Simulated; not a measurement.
**Single-point calculation, with input and output: Mo2Si4C**

- system: Mo2Si4C (slab, 7 atoms in the cell)
- method: DFT PBE, scalar-relativistic, plane waves, PAW, PAW set soft_1, spin-polarised

The structure derives from an entry of the Crystallography Open Database. Figures and captions count atoms from 1; the log counts them from 0 in places.

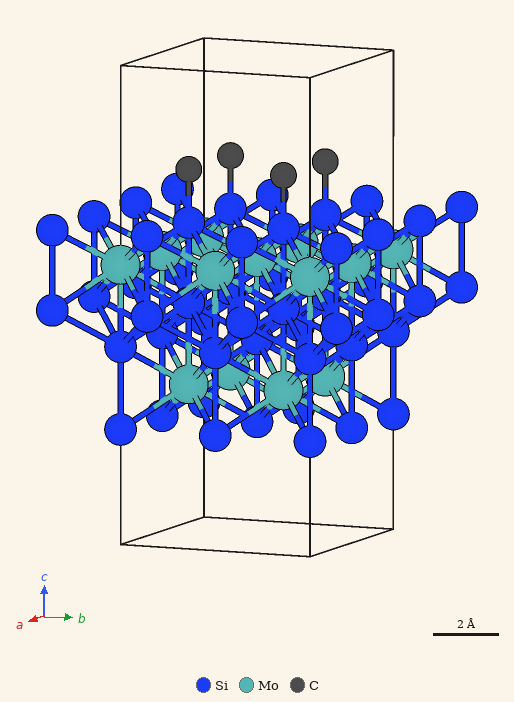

*The structure as given in the input (ball-and-stick view of the 2 × 2 repeat of the cell, with the vacuum cut short, seen slightly off an axis; bonded neighbours outside the cell are drawn too). An atom can appear more than once, as a periodic image.*

Near neighbours in the periodic cell (some may lie outside the picture): Si has 4 Mo at 2.62 Å and 1 Si at 2.60 Å; Mo has 9 Si at 2.56 to 2.63 Å; Si has 5 Mo at 2.56 to 2.63 Å and 5 Si at 2.52 to 2.60 Å; Si has 1 C at 1.67 Å, 4 Mo at 2.57 Å and 1 Si at 2.52 Å; C has 1 Si at 1.67 Å.

Input:
```yaml
crystal:
  lattice:
    - [3.2169717515, 0.0, 0.0]
    - [0.0, 3.2169717515, 0.0]
    - [0.0, 0.0, 23.3787970174]
  atoms:
    - { symbol: Si, position: [0.0, 0.0, 0.1710952021] }
    - { symbol: Mo, position: [0.5, 0.5, 0.2266291875] }
    - { symbol: Si, position: [0.0, 0.0, 0.2821631729] }
    - { symbol: Si, position: [0.5, 0.5, 0.3363088202] }
    - { symbol: Mo, position: [0.0, 0.0, 0.3923845043] }
    - { symbol: Si, position: [0.5, 0.5, 0.4439405933] }
    - { symbol: C, position: [0.5, 0.5, 0.5153728401], spin: 2.0 }
basis:
  ecutwfc: 420
kpoints:
  mp_grid: { grid: [8, 8, 1] }
hamiltonian:
  xc: pbe
  pseudopotentials: { kind: paw, paw: { folder: soft_1 } }
scf:
  occupations: { method: gaussian, width: 0.1 }
output:
  forces: true
  eigenvalues: true
  populations: true
magnetization:
  spin_polarized: true
efield:
  axis: 3
  dipole_correction: true
  ramp_width: 0.04
```

Hardware: 1 thread of Intel Xeon @ 2.50GHz (Skylake/Cascade Lake), 32 GiB of memory available, shared host.

Launched with:
```bash
dft run input.yaml --threads 1 --pin off --max-ram 3072MiB --backend cpu --events-out ev --progress --plain --runs-dir out
```

The program's output:
```
Engine: dft, x86_64-unknown-linux-gnu
Pseudopotentials: kind: paw
Pseudopotential: Si, paw, valence charge 4, recommended cutoff 420 eV (normal), [file]
Pseudopotential: Mo, paw, valence charge 14, recommended cutoff 420 eV (normal), [file]
Pseudopotential: C, paw, valence charge 4, recommended cutoff 420 eV (normal), [file]
Functional definition: PBE
  parameter kappa = 0.804
  parameter beta = 0.06672455060314922
  exchange = pbe_x(kappa = kappa, mu = beta*pi^2/3)
  correlation = pbe_c(beta = beta)
Crystal: 7 atoms, lattice volume = 241.945 Å³
Basis set: ecut = 420 eV, 4735 PW (Γ), exchange–correlation on 48×48×320 points (8 copies of the dense FFT grid, shifted against one another)
Bands: 32, of which v1, the nominal top of the filled ones, is band 24 counted from 1 (23 counted from 0)
Symmetry: 8 space group operations
k-points: 15 of 64
Non-local potential: Si, projectors of the file, l = 0: 2, l = 1: 2, l = 2: 1
Non-local potential: Mo, projectors of the file, l = 0: 3, l = 1: 2, l = 2: 2, l = 3: 1
Non-local potential: C, projectors of the file, l = 0: 2, l = 1: 2, l = 2: 1
PAW form: soft (Blöchl's): semilocal exchange-correlation on the pseudo side does not see the compensation charge
PAW one-centre angular grid: Si, 110 points (default); XC on 64 Gauss nodes
PAW one-centre angular grid: Mo, 590 points (default); XC on 64 Gauss nodes
PAW one-centre angular grid: C, 110 points (default); XC on 64 Gauss nodes
Initial density: superposition of atomic densities (neutral atoms: chi_scale 0, normalization atom)
Starting moments: Σ|m| = 2 μB on 1 of 7 sites
Initial wavefunctions: pseudopotential atomic-orbital guess
Functional: x = pbe(κ = 0.804, μ = 0.2195149727645171), c = pbe(β = 0.06672455060314922)
SCF iter   1: F=—  HF=-12702.989282 eV  |F-HF|=—  |Δ(HF+E_count)|=         —  Δρ=3.31e-2 (↑2.76e-2 ↓3.31e-2)  dr2=1.43e1  dr2_m=5.63e-1  M=0.518 μB ∫|m|=0.653 μB  β_m=0.40  ethr=3.10e-3  p=0.000 e·Å  D=6.78e-7 V/Å  ΔV_dip=-0.00 eV  dr2_dipole=2.38e0  V_vac-E_F(+/−)=6.77/6.77 eV  ⟨swp⟩=11.1  Hψ=6495  notcnv=0
Mixer restart at iter 1: flushing history
efield: sawtooth ramp at fractional position 0.8232 (placed from the atoms, in the widest stretch of the axis that holds none; the zero of the levels goes with the place), width 0.0400; the density the first Hamiltonian is built on has a dipole p = 0.000 e·Å; the dipole correction subtracts the counter field D = 6.78e-7 V/Å, which shifts the + side's vacuum level by -0.00 eV against the − side's; the planar-averaged density in the ramp window peaks in size at 1.8e-6 e/Å³
preconditioner: auto → LDOS  [metal: Δε(μ)=0.013 eV  Ē_g=7.083 eV  σ=0.100 eV  W_gap=0.07  n_scr=34 (ndim 8)  ℏωp=13.5 eV  f_vac=0.512  D(μ)=4.71/eV (n_scr^D=12)]
spin=Collinear: LDOS preconditioning applied to the charge; magnetization (m = ρ↑ − ρ↓) channel mixes plain (no charge-response kernel on spin).
SCF iter   2: F=—  HF=-12702.048105 eV  |F-HF|=—  |Δ(HF+E_count)|=   9.41e-1  Δρ=2.13e-2 (↑1.88e-2 ↓2.13e-2)  dr2=6.55e0  dr2_m=3.22e-1  M=0.323 μB ∫|m|=0.464 μB  β_m=0.52  ethr=3.10e-3  p=-0.042 e·Å  D=-3.12e-2 V/Å  ΔV_dip=0.73 eV  dr2_dipole=1.91e0  V_vac-E_F(+/−)=6.92/6.19 eV  ⟨swp⟩=3.0  Hψ=2003  notcnv=0  defer=60
density mixer auto → msr1: a metal under ldos (density of states about μ 1.19 of a free-electron gas's, 34 screened modes)
SCF iter   3: F=—  HF=-12701.386303 eV  |F-HF|=—  |Δ(HF+E_count)|=   6.62e-1  Δρ=6.80e-3 (↑6.80e-3 ↓4.48e-3)  dr2=6.70e-1  dr2_m=2.60e-2  M=0.093 μB ∫|m|=0.170 μB  β_m=0.66  ethr=3.10e-3  p=-0.144 e·Å  D=-1.08e-1 V/Å  ΔV_dip=2.53 eV  dr2_dipole=2.70e-1  V_vac-E_F(+/−)=7.60/5.07 eV  ⟨swp⟩=3.8  Hψ=2285  notcnv=0  defer=60
SCF iter   4: F=—  HF=-12701.340853 eV  |F-HF|=—  |Δ(HF+E_count)|=   4.54e-2  Δρ=1.63e-3 (↑1.29e-3 ↓1.63e-3)  dr2=4.47e-2  dr2_m=1.06e-3  M=0.039 μB ∫|m|=0.079 μB  β_m=0.61  ethr=1.40e-3  p=-0.187 e·Å  D=-1.40e-1 V/Å  ΔV_dip=3.27 eV  dr2_dipole=1.46e-2  V_vac-E_F(+/−)=7.94/4.67 eV  ⟨swp⟩=2.6  Hψ=1621  notcnv=0  defer=61
SCF iter   5: F=—  HF=-12701.343416 eV  |F-HF|=—  |Δ(HF+E_count)|=   2.56e-3  Δρ=7.01e-4 (↑5.89e-4 ↓7.01e-4)  dr2=3.46e-3  dr2_m=1.68e-4  M=0.026 μB ∫|m|=0.053 μB  β_m=0.72  ethr=9.32e-5  p=-0.192 e·Å  D=-1.44e-1 V/Å  ΔV_dip=3.36 eV  dr2_dipole=3.36e-4  V_vac-E_F(+/−)=7.98/4.62 eV  ⟨swp⟩=2.4  Hψ=1421  notcnv=0  defer=61
SCF iter   6: F=—  HF=-12701.344471 eV  |F-HF|=—  |Δ(HF+E_count)|=   1.06e-3  Δρ=2.49e-4 (↑1.81e-4 ↓2.49e-4)  dr2=2.68e-4  dr2_m=6.68e-5  M=0.017 μB ∫|m|=0.035 μB  β_m=0.76  ethr=7.21e-6  p=-0.192 e·Å  D=-1.43e-1 V/Å  ΔV_dip=3.35 eV  dr2_dipole=1.91e-5  V_vac-E_F(+/−)=7.96/4.60 eV  ⟨swp⟩=2.2  Hψ=1493  notcnv=0  defer=61
SCF iter   7: F=—  HF=-12701.344585 eV  |F-HF|=—  |Δ(HF+E_count)|=   1.14e-4  Δρ=1.45e-4 (↑1.30e-4 ↓1.45e-4)  dr2=1.16e-4  dr2_m=3.64e-5  M=0.013 μB ∫|m|=0.026 μB  β_m=0.88  ethr=5.58e-7  p=-0.192 e·Å  D=-1.43e-1 V/Å  ΔV_dip=3.35 eV  dr2_dipole=2.73e-5  V_vac-E_F(+/−)=7.95/4.60 eV  ⟨swp⟩=2.8  Hψ=1755  notcnv=0  defer=61
SCF iter   8: F=—  HF=-12701.344644 eV  |F-HF|=—  |Δ(HF+E_count)|=   5.82e-5  Δρ=9.16e-5 (↑8.80e-5 ↓9.16e-5)  dr2=5.14e-5  dr2_m=1.32e-5  M=0.008 μB ∫|m|=0.017 μB  β_m=0.79  ethr=2.41e-7  p=-0.192 e·Å  D=-1.43e-1 V/Å  ΔV_dip=3.35 eV  dr2_dipole=1.42e-7  V_vac-E_F(+/−)=7.95/4.60 eV  ⟨swp⟩=2.7  Hψ=1665  notcnv=0  defer=61
SCF iter   9: F=—  HF=-12701.344652 eV  |F-HF|=—  |Δ(HF+E_count)|=   8.14e-6  Δρ=4.80e-5 (↑4.16e-5 ↓4.80e-5)  dr2=6.06e-6  dr2_m=3.83e-6  M=0.004 μB ∫|m|=0.009 μB  β_m=0.81  ethr=1.07e-7  p=-0.192 e·Å  D=-1.44e-1 V/Å  ΔV_dip=3.36 eV  dr2_dipole=8.15e-8  V_vac-E_F(+/−)=7.95/4.59 eV  ⟨swp⟩=2.9  Hψ=1873  notcnv=0  defer=61
SCF iter  10: F=—  HF=-12701.344655 eV  |F-HF|=—  |Δ(HF+E_count)|=   3.51e-6  Δρ=2.56e-5 (↑2.20e-5 ↓2.56e-5)  dr2=1.62e-6  dr2_m=1.09e-6  M=0.002 μB ∫|m|=0.005 μB  β_m=0.90  ethr=1.26e-8  p=-0.192 e·Å  D=-1.43e-1 V/Å  ΔV_dip=3.35 eV  dr2_dipole=2.52e-8  V_vac-E_F(+/−)=7.95/4.59 eV  ⟨swp⟩=2.8  Hψ=1897  notcnv=0  defer=61
SCF iter  11: F=—  HF=-12701.344658 eV  |F-HF|=—  |Δ(HF+E_count)|=   2.20e-6  Δρ=1.09e-5 (↑1.09e-5 ↓1.02e-5)  dr2=7.56e-7  dr2_m=1.53e-7  M=0.001 μB ∫|m|=0.002 μB  β_m=0.80  ethr=3.38e-9  p=-0.192 e·Å  D=-1.43e-1 V/Å  ΔV_dip=3.35 eV  dr2_dipole=1.12e-7  V_vac-E_F(+/−)=7.95/4.59 eV  ⟨swp⟩=3.0  Hψ=2065  notcnv=0  defer=61
SCF iter  12: F=—  HF=-12701.344658 eV  |F-HF|=—  |Δ(HF+E_count)|=   3.49e-7  Δρ=3.97e-6 (↑3.97e-6 ↓2.93e-6)  dr2=8.40e-8  dr2_m=1.55e-8  M=0.000 μB ∫|m|=0.001 μB  β_m=0.73  ethr=1.57e-9  p=-0.192 e·Å  D=-1.43e-1 V/Å  ΔV_dip=3.35 eV  dr2_dipole=6.63e-9  V_vac-E_F(+/−)=7.95/4.59 eV  ⟨swp⟩=2.4  Hψ=1666  notcnv=0  defer=61
SCF iter  13: F=—  HF=-12701.344658 eV  |F-HF|=—  |Δ(HF+E_count)|=   3.93e-8  Δρ=1.11e-6 (↑9.99e-7 ↓1.11e-6)  dr2=5.23e-9  dr2_m=2.04e-9  M=-0.000 μB ∫|m|=0.000 μB  β_m=0.80  ethr=1.75e-10  p=-0.192 e·Å  D=-1.43e-1 V/Å  ΔV_dip=3.35 eV  dr2_dipole=5.45e-10  V_vac-E_F(+/−)=7.95/4.59 eV  ⟨swp⟩=3.2  Hψ=2067  notcnv=0  defer=61
SCF iter  14: F=—  HF=-12701.344658 eV  |F-HF|=—  |Δ(HF+E_count)|=   8.23e-9  Δρ=5.49e-7 (↑3.64e-7 ↓5.49e-7)  dr2=9.13e-10  dr2_m=3.59e-10  M=-0.000 μB ∫|m|=0.000 μB  β_m=0.81  ethr=1.09e-11  p=-0.192 e·Å  D=-1.43e-1 V/Å  ΔV_dip=3.35 eV  dr2_dipole=8.39e-12  V_vac-E_F(+/−)=7.95/4.59 eV  ⟨swp⟩=3.4  Hψ=2095  notcnv=0  defer=61
SCF iter  15: F=—  HF=-12701.344658 eV  |F-HF|=—  |Δ(HF+E_count)|=   1.67e-9  Δρ=2.51e-7 (↑2.38e-7 ↓2.51e-7)  dr2=1.30e-10  dr2_m=1.19e-10  M=-0.000 μB ∫|m|=0.000 μB  β_m=0.90  ethr=1.90e-12  p=-0.192 e·Å  D=-1.43e-1 V/Å  ΔV_dip=3.35 eV  dr2_dipole=1.02e-12  V_vac-E_F(+/−)=7.95/4.59 eV  ⟨swp⟩=12.9  Hψ=4875  notcnv=0
SCF iter  16: F=-12701.344658 eV  HF=-12701.344658 eV  |F-HF|=1.78e-10  |Δ(HF+E_count)|=  6.06e-10  Δρ=1.42e-7 (↑1.42e-7 ↓1.09e-7)  dr2=2.23e-10  dr2_m=2.39e-11  M=-0.000 μB ∫|m|=0.000 μB  ethr=1.00e-12  p=-0.192 e·Å  D=-1.43e-1 V/Å  ΔV_dip=3.35 eV  dr2_dipole=6.93e-11  V_vac-E_F(+/−)=7.95/4.59 eV  ⟨swp⟩=2.2  Hψ=1795  notcnv=0
SCF 1 converged in 16 iterations: F = -12701.344658 eV  dr2 = 2.23e-10
  greatest PAW one-centre occupation: 0.999 electrons in one spin orbital (limit 2), on the Mo atom at site 4 (counted from 0), in its partial waves of l = 0
```

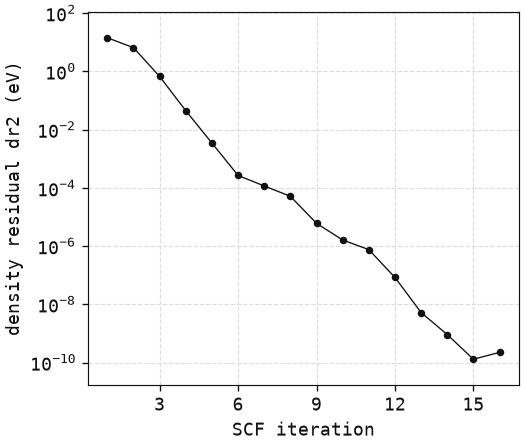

*Convergence of the self-consistent field: density residual dr2 against the SCF iteration.*

The residual falls almost steadily, with no more than small rises.

```
WARN: the starting moments were not kept: the SCF closed with an absolute magnetisation of 2.2e-5 μB, where they sum to 2 μB in size (1 site). That is at most 0.1 of that sum. Measured as dr2_m measures the in/out step, that magnetisation stands 5.6e-11 eV from none, at or under the dr2_threshold of 1.0e-7 eV: it is no larger than a step whose dr2_m would equal this threshold. The system may hold no moment; this SCF shows only that its start led to no more than that. To try another start: raise the starting moments (crystal.atoms[].spin, magnetization.per_species, magnetization.initial_magnetization, or on a non-collinear deck that types none of these the spinor_matrix: blocks that start its atoms; where the total moment is fixed, keep their sum and leave initial_magnetization as it is; typed ones take the place of any that the run laid by itself, positive ones on a crystal's lanthanoids without a Hubbard term where scf.initial_density.shell_occupations: [] is typed) or, if the notice of its spin-set hold's release reads "site moments contracting" or "site moments show no strong build", lengthen the hold (scf.mixing.spin_hold: { on: { confirm: 4 } }). Each may lead to a state that holds a moment. A second SCF, from the converged charge density, with the starting moments and any scf.initial_density.shell_occupations laid on it anew, would have followed, and was not run: the deck does not ask for one (magnetization.retry_lost_moments is false, the default). To let it run, set magnetization.retry_lost_moments: true and run the deck again, where that key's refused combinations let it; where memory then withholds it, that run's warning says so.
SCF converged after 16 iterations
Magnetization: -0.0000 μB (24.0000 up, 24.0000 down)
Absolute magnetization: 0.0000 μB (∫|ρ↑−ρ↓|, with the PAW one-centre terms)
Spin contamination: 0.0000 ħ² per cell (⟨S²⟩ above its minimum at these occupations)
Per-site moments (μB) at R_I (Å): [(-2.7884296412722534e-6, 1.07111216209293), (-8.403112219954873e-6, 1.057723371307469), (9.489268570418421e-7, 1.062947380187623), (2.8149791544851875e-7, 1.037974317570198), (-1.3724638129372426e-6, 1.0619170045849444), (4.351807534039952e-8, 0.6888749993540327), (-1.1773906716543e-7, 0.6888749993540327)]
Free energy (F): -12701.344658 eV
Harris-Foulkes:  -12701.344658 eV  (|F-HF|=1.78e-10)
Internal energy: -12701.326617 eV  (E = F + TS)
E sigma→0 (E₀):  -12701.335637 eV
Entropy (-TS):   -0.018041 eV (-2.577 meV/atom)
Fermi energy:    1.531633 eV
Dipole field:    D = -0.143456 V/Å  (p = -0.191811 e·Å, saw-weighted, corrected)
Work function:   Φ+ = 7.9461 eV   Φ− = 4.5923 eV
Levels:          The Fermi level and band energies are counted from a zero that moves with the ramp; work functions are not
--- Per-component energies (eV) ---
  E_band       = -721.819684
  E_kinetic    = 1093.032639
  E_local      = -34556.205284  (includes V_loc(G=0)·N_el)
  E_nonlocal   = 415.600962
  E_hartree    = 16675.085440
  E_xc         = -626.030447
  E_vxc        = -689.191188  (∫ρ·V_xc dr)
  E_paw        = -8569.063413  (= ΣΔE_a)
  E_vpaw       = -332.525781  (= ΣTr[D̂ρ^β])
  E_aug_tail   = 0.000276  (compensation charges beyond the density's cutoff)
  E_efield     = 0.013758  (sawtooth field / dipole correction)
  E_vefield    = -2.700887  (∫n·V_field dr)
  E_ewald      = 12866.239452
  E_smearing   = -0.018041  (= −TS)
  E_closure    = -0.000000  (closes the sum)
  Σ components = -12701.344658   (vs F -12701.344658, Δ=0.00e0)
--- Forces (eV/Å), atoms counted from 1 ---
  atom   1  Si     0.00000000     0.00000000     0.56688785
  atom   2  Mo     0.00000000     0.00000000    -0.25978079
  atom   3  Si     0.00000000     0.00000000    -0.36263716
  atom   4  Si     0.00000000     0.00000000    -0.16655650
  atom   5  Mo     0.00000000     0.00000000    -0.45579023
  atom   6  Si    -0.00000000     0.00000000    -4.02218742
  atom   7  C      0.00000000     0.00000000     4.70005736
  max |Σ_I F_I| component: 6.89e-6 eV/Å
--- Band table (eV; the first three rows and the last of 30) ---
  k-point 0 ↑: bands = ["-58.9455", "-58.9367", "-33.0839", "-33.0688", "-33.0299", "-33.0299", "-32.9995", "-32.9995", "-11.2038", "-10.2141", "-8.4243", "-6.7423", "-3.9179", "-1.8655", "-1.5827", "-1.2831", "-0.4600", "-0.4600", "-0.0572", "0.8552", "0.8552", "1.2937", "2.0605", "2.0605", "2.0921", "2.2610", "2.6482", "3.3764", "3.3764", "4.9266", "4.9266", "5.6274"]
  k-point 1 ↑: bands = ["-58.9430", "-58.9342", "-33.0792", "-33.0667", "-33.0647", "-33.0353", "-33.0263", "-32.9961", "-10.9840", "-10.0859", "-8.2114", "-6.5766", "-3.8749", "-2.1476", "-1.7480", "-1.3157", "-0.7098", "-0.3473", "-0.1967", "0.5033", "0.8369", "1.0072", "1.2407", "1.4656", "2.2397", "2.5920", "2.6495", "3.2567", "3.9790", "4.1450", "5.6744", "5.8064"]
  k-point 2 ↑: bands = ["-58.9369", "-58.9282", "-33.1539", "-33.1210", "-33.0674", "-33.0557", "-33.0177", "-32.9877", "-10.3660", "-9.7378", "-7.6078", "-6.1423", "-4.3548", "-2.9171", "-1.8677", "-1.8176", "-0.9771", "-0.3322", "-0.2479", "-0.0774", "0.1982", "0.5949", "0.7160", "1.3099", "2.3305", "2.6771", "2.7342", "3.2137", "3.4233", "4.8452", "5.0865", "6.2079"]
  k-point 14 ↓: bands = ["-58.9116", "-58.9033", "-33.2365", "-33.2365", "-33.2027", "-33.2027", "-33.0244", "-33.0171", "-8.8436", "-7.0824", "-6.8952", "-4.5767", "-4.5767", "-3.4088", "-3.1089", "-2.2901", "-2.2901", "-1.7356", "-1.7356", "-0.1986", "-0.0388", "-0.0388", "0.5186", "1.6340", "1.6340", "2.3237", "2.8169", "4.0180", "4.0743", "4.7961", "5.6684", "5.6684"]
--- Löwdin populations: 7 sites ---
  site symbol       q [e]    m [muB]
     0     Si      3.9483    -0.0000
     1     Mo     14.0119    -0.0000
     2     Si      3.8327     0.0000
     3     Si      3.8249     0.0000
     4     Mo     14.0436    -0.0000
     5     Si      3.6684     0.0000
     6      C      4.1776    -0.0000
  spilling = 0.010262 (of n_electrons = 48.000000)
```

File populations.tsv:
```
# site	symbol	l	j	q_up	q_dn
# orbitals = lowdin
# n_electrons = 48.000000
# spilling = 0.010262
0	Si	0_3S	-	0.749563	0.749564
0	Si	1_3P	-	1.224578	1.224583
1	Mo	0_4S	-	0.961546	0.961546
1	Mo	0_5S	-	0.231230	0.231230
1	Mo	1_4P	-	2.989055	2.989055
1	Mo	2_4D	-	2.824096	2.824107
2	Si	0_3S	-	0.588528	0.588527
2	Si	1_3P	-	1.327838	1.327837
3	Si	0_3S	-	0.593053	0.593053
3	Si	1_3P	-	1.319411	1.319411
4	Mo	0_4S	-	0.960370	0.960370
4	Mo	0_5S	-	0.224975	0.224975
4	Mo	1_4P	-	2.988198	2.988198
4	Mo	2_4D	-	2.848259	2.848260
5	Si	0_3S	-	0.555208	0.555208
5	Si	1_3P	-	1.279004	1.279004
6	C	0_2S	-	0.817246	0.817246
6	C	1_2P	-	1.271557	1.271557
```

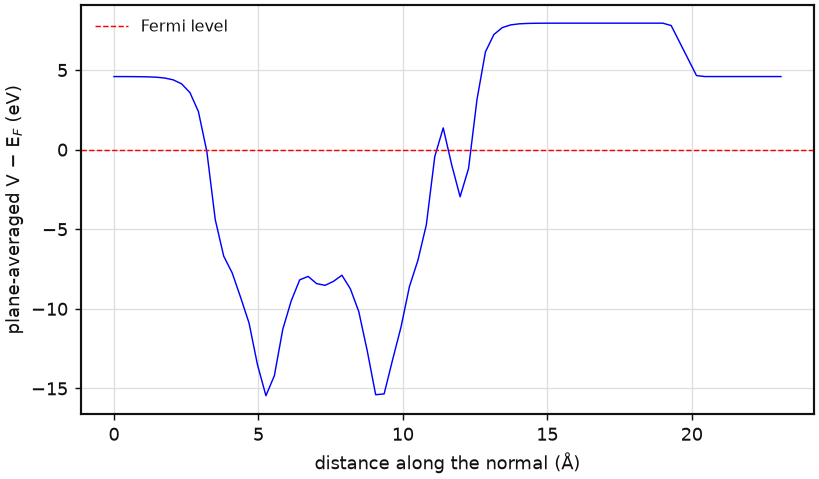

*Plane average of the electrostatic potential energy of an electron across the cell, from the Fermi level.*

The vacuum level lies 7.95 eV above the Fermi level on the upper side and 4.59 eV on the lower.

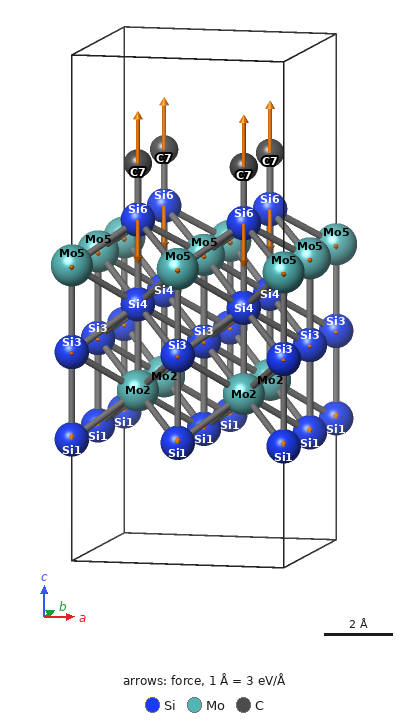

*Forces on the atoms as orange arrows (ball-and-stick view of the 2 × 2 repeat of the cell, with the vacuum cut short, seen slightly off an axis; atoms are numbered from 1 in the order of the input); the smallest are left out.*

The largest act on C7 (4.70 eV/Å); Si6 (4.02 eV/Å). The geometry is not a stationary point of this energy.

Key numbers:

| quantity | value |
| --- | --- |
| outcome | converged |
| electrons treated | 48 |
| free energy | −12701.3447 eV |
| work function, top face | 7.95 eV |
| work function, bottom face | 4.59 eV |
| Fermi energy | 1.532 eV |
| gap on the k-point mesh | none (metallic) |
| net moment of the cell | 0.00 μB |
| integrated absolute moment | 0.00 μB |
| work function (upper face) | 7.95 eV |
| largest force (length of the vector) | 4.700 eV/Å |
| wall time | 38 s |
| peak memory | 0.57 GiB |

Notes:

Warnings of the run: some starting moments were not kept.
